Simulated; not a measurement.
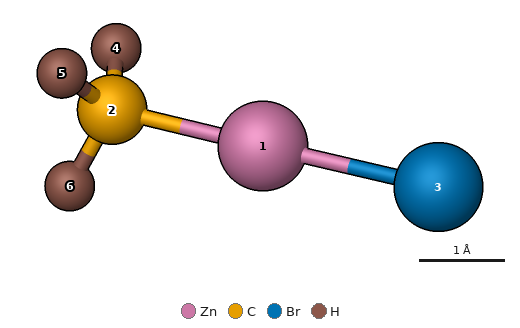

Fig. 1: The structure as given in the input (ball-and-stick view, seen at a tilt; atoms are numbered from 1 in the order of the input). Sticks mark near contacts.

CH3BrZn: geometry relaxation

The run: geometry relaxation of CH3BrZn. Method and program: RKS PBE0-D4/def2-TZVP.

Figures and captions count atoms from 1; the log counts them from 0 in places.

**Input file**
```yaml
crystal:
  periodic: [false, false, false]
  atoms:
    - {symbol: Zn, position_ang: [0.302165, 0.955024, -0.443102]}
    - {symbol: C, position_ang: [0.477787, 0.139836, 1.296593]}
    - {symbol: Br, position_ang: [0.110078, 1.927679, -2.463076]}
    - {symbol: H, position_ang: [-0.455451, 0.237003, 1.854428]}
    - {symbol: H, position_ang: [1.276019, 0.620479, 1.864820]}
    - {symbol: H, position_ang: [0.712987, -0.920900, 1.191401]}
basis:
  gaussian: {orbitals: def2-TZVP}
hamiltonian: {xc: pbe0, dispersion: d4}
relax: {f_tol: 0.005, max_steps: 200}
```

Command:
```bash
dft run in.yaml --threads 8 --pin off --events-out ev --progress --plain --max-ram 19148MiB
```

**Output**
```
Functional definition: PBE0
  name "PBE0"
  cite "Adamo & Barone, J. Chem. Phys. 110, 6158 (1999) doi:10.1063/1.478522"
  cite "Perdew, Burke & Ernzerhof, Phys. Rev. Lett. 77, 3865 (1996) doi:10.1103/PhysRevLett.77.3865"
  parent pbe
  parameter a = 0.25
  parameter kappa = 0.804
  parameter beta = 0.06672455060314922
  exchange = (1 - a)*pbe_x(kappa = kappa, mu = beta*pi^2/3) + a*exact_x
  correlation = pbe_c(beta = beta)
1266 factors; their error is unknown
mean field evaluation 1: about -119530.0620 eV, gradient 6.3e1 eV
mean field evaluation 2: about -119521.5274 eV, gradient 1.0e2 eV
mean field evaluation 4: about -119537.4729 eV, gradient 5.8e0 eV
mean field evaluation 8: about -119538.0366 eV, gradient 4.4e-1 eV
mean field evaluation 16: about -119538.0367 eV, gradient 5.3e-6 eV
mean field -119538.03672931 eV, -4392.9418240106 hartree, gradient 5.3e-6 eV, S^2 0.000000; 0 other end points of the search recorded, 0 dependent functions left out
the calculation of the forces begins
reference -119538.03675820 eV, -4392.9418250724 hartree; 37, 37 occupied and 108, 108 virtual orbitals, 1266 factors
relax step   1: F+E_penalty+E_count = -119538.11304983 eV  Δ(F+E_penalty+E_count) = +0.000e0 eV  max|allowed force component| = 3.680e-2 eV/Å  Δτ_max = 0.0000 Å  (27 SCF iters, accepted)
these checks for a lower state are left out or cut short: starts, cluster_reference, orbital_swaps, neighbouring_geometries, increment
1266 factors; their error is unknown
mean field -119538.03688929 eV, -4392.9418298899 hartree, gradient 1.7e-5 eV, S^2 0.000000; 0 other end points of the search recorded, 0 dependent functions left out
the calculation of the forces begins
reference -119538.03691818 eV, -4392.9418309515 hartree; 37, 37 occupied and 108, 108 virtual orbitals, 1266 factors
relax step   2: F+E_penalty+E_count = -119538.11323693 eV  Δ(F+E_penalty+E_count) = -1.871e-4 eV  max|allowed force component| = 7.778e-3 eV/Å  Δτ_max = 0.0053 Å  (33 SCF iters, accepted)
these checks for a lower state are left out or cut short: starts, cluster_reference, orbital_swaps, neighbouring_geometries, increment
1266 factors; their error is unknown
mean field -119538.03690344 eV, -4392.9418304098 hartree, gradient 1.7e-5 eV, S^2 0.000000; 0 other end points of the search recorded, 0 dependent functions left out
the calculation of the forces begins
reference -119538.03693233 eV, -4392.9418314714 hartree; 37, 37 occupied and 108, 108 virtual orbitals, 1266 factors
relax step   3: F+E_penalty+E_count = -119538.11325984 eV  Δ(F+E_penalty+E_count) = -2.292e-5 eV  max|allowed force component| = 1.009e-3 eV/Å  Δτ_max = 0.0039 Å  (33 SCF iters, accepted)
1266 factors; their error is unknown
mean field evaluation 32: about -119537.5274 eV, gradient 4.3e-1 eV
```

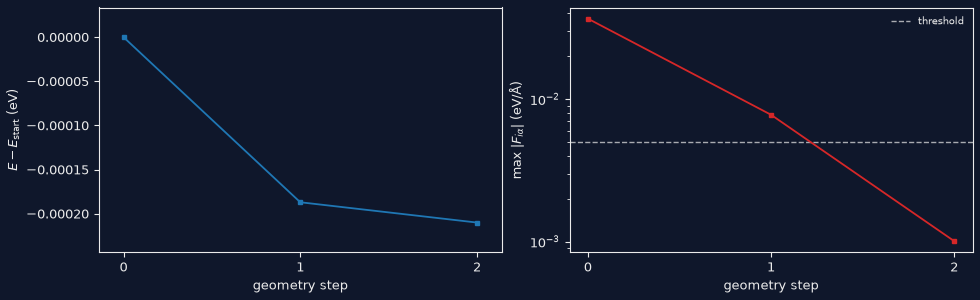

Fig. 2: Progress of the relaxation, step by step (the first geometry is step 0 here and step 1 in the log). The largest move after the best rigid fit is that of Zn1, 0.009 Å. By element the largest moves are Zn 0.009 Å, Br 0.005 Å, H 0.002 Å, C 0.001 Å. The energy falls by next to nothing (0.0 eV) in 2 geometry steps. The largest force component goes from 0.037 to 0.001 eV/Å. (Atoms are counted from 1 in the order of the input.)

```
mean field -119538.03690344 eV, -4392.9418304098 hartree, gradient 1.7e-5 eV, S^2 0.000000; 1 other end points of the search recorded, 0 dependent functions left out
the calculation of the forces begins
reference -119538.03693233 eV, -4392.9418314714 hartree; 37, 37 occupied and 108, 108 virtual orbitals, 1266 factors
Total energy: -119538.11328873 eV, -4392.9446375176 hartree
Atom 0 at     0.306438     0.962554    -0.440149 Å, force     0.000112     0.000720    -0.000670 eV/Å
Atom 1 at     0.477150     0.139342     1.295869 Å, force    -0.000094    -0.000468     0.001009 eV/Å
Atom 2 at     0.108075     1.922766    -2.462661 Å, force    -0.000140    -0.000265    -0.000071 eV/Å
Atom 3 at    -0.455989     0.236272     1.853505 Å, force     0.000228    -0.000059    -0.000243 eV/Å
Atom 4 at     1.275500     0.619279     1.864544 Å, force    -0.000010    -0.000147     0.000181 eV/Å
Atom 5 at     0.712412    -0.921092     1.189955 Å, force    -0.000097     0.000217    -0.000206 eV/Å
Dipole moment:     0.043271    -0.209698     0.441533 e Å
```

**Trajectory as extended XYZ (Å, eV, eV/Å), 3 frames, from step=1 to step=3**
```
6
Properties=species:S:1:pos:R:3:forces:R:3 step=1 energy=-119538.11305
Zn    0.3022    0.9550   -0.4431    0.0125   0.0368  -0.0146
C     0.4778    0.1398    1.2966   -0.0165  -0.0217  -0.0057
Br    0.1101    1.9277   -2.4631   -0.0018  -0.0213   0.0253
H    -0.4555    0.2370    1.8544    0.0055  -0.0025  -0.0027
H     1.2760    0.6205    1.8648    0.0007   0.0047  -0.0120
H     0.7130   -0.9209    1.1914   -0.0005   0.0039   0.0098
6
Properties=species:S:1:pos:R:3:forces:R:3 step=2 energy=-119538.11324
Zn    0.3047    0.9594   -0.4415    0.0032   0.0078  -0.0012
C     0.4771    0.1389    1.2959   -0.0065  -0.0073  -0.0038
Br    0.1093    1.9253   -2.4621   -0.0011  -0.0055   0.0044
H    -0.4558    0.2364    1.8541    0.0025   0.0004  -0.0011
H     1.2756    0.6207    1.8626    0.0018   0.0006   0.0016
H     0.7128   -0.9217    1.1921    0.0001   0.0040   0.0002
6
Properties=species:S:1:pos:R:3:forces:R:3 step=3 energy=-119538.11326
Zn    0.3064    0.9626   -0.4401    0.0001   0.0007  -0.0007
C     0.4772    0.1393    1.2959   -0.0001  -0.0005   0.0010
Br    0.1081    1.9228   -2.4627   -0.0001  -0.0003  -0.0001
H    -0.4560    0.2363    1.8535    0.0002  -0.0001  -0.0002
H     1.2755    0.6193    1.8645    0.0000  -0.0001   0.0002
H     0.7124   -0.9211    1.1900   -0.0001   0.0002  -0.0002
```

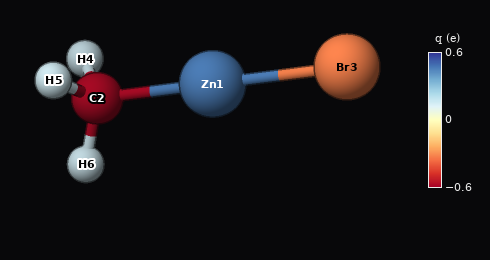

Fig. 3: Mulliken charges, as the colour of each atom (ball-and-stick view, seen at a tilt; atoms are numbered from 1 in the order of the input; Mulliken charges depend strongly on the basis). By element: Zn +0.46, C −0.57, Br −0.32 and H +0.15 e.

**Summary**

```tsv
quantity	value
outcome	converged
total energy	−119538.1133 eV
mean-field energy	−119538.0369 eV
dispersion energy	−0.0764 eV
SCF solution under orbital rotations	stable
largest force (length of the vector) at the end	0.001 eV/Å
dipole moment	2.36 D
hardware	8 threads of Intel Xeon, 31 GiB of memory available, shared host
wall time	3.1 s (CPU time 19 s)
peak memory	0.5 GiB
```
